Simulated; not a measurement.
# Exchange couplings of Fe₂B

Fe₂B (space group I4/mcm, No. 140), with a = 5.099 Å and c = 4.240 Å. The couplings belong to the ferromagnetic state, computed with PBE (a plane-wave cutoff of 420 eV and 10 × 10 × 10 k-points); the moments are 1.94 μB on Fe, counted near the atoms alone. They come from small turns of the moments, whose directions were held while everything else could respond. Energies follow E = −Σ J(ij) e(i)·e(j) over all i ≠ j (each pair enters twice) with unit vectors e; J > 0 favours parallel moments.

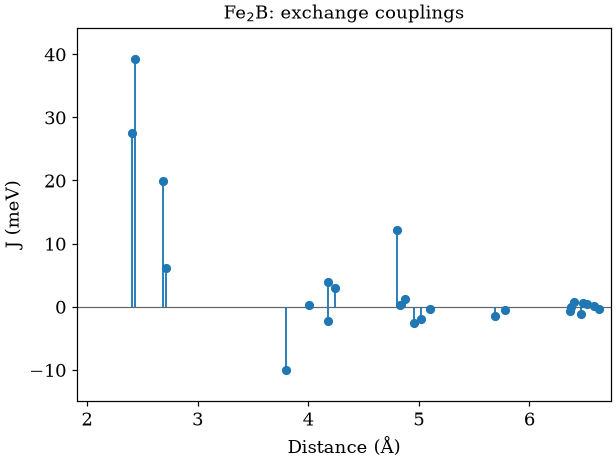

Pairs Fe–Fe at 2.43 Å (2 neighbours) have the strongest coupling: 39.3 meV, which favours parallel moments. That isn't the nearest pair: at 2.41 Å the coupling is 27.5 meV. No pair farther apart than 4.80 Å has more than a tenth of the largest coupling. Not all pairs are satisfied: 23 % of the summed |J| works against the order that the crystal takes in this run. As a check, the couplings were set against total energies of other collinear orders: the costlier of the two lies 155.1 meV a magnetic atom above this state in self-consistent runs, and 159.0 meV by the couplings. In experiment too, the crystal is a ferromagnet.

Run times and hardware (PBE, spin-polarised, Fe2B, cutoff 420 eV), all on 4 threads of Arm Neoverse V1, shared host:

| run | atoms | k-mesh | wall time |
| --- | --- | --- | --- |
| SCF | 12 | 5×10×10 | 39 s |
| SCF | 6 | 10×10×10 | 23 s |
| SCF, exchange couplings and bands, from a saved state | 6 | 10×10×10 | 32 min |

Each time is that of one step. Some steps read the files of earlier runs, which need not all be listed here.
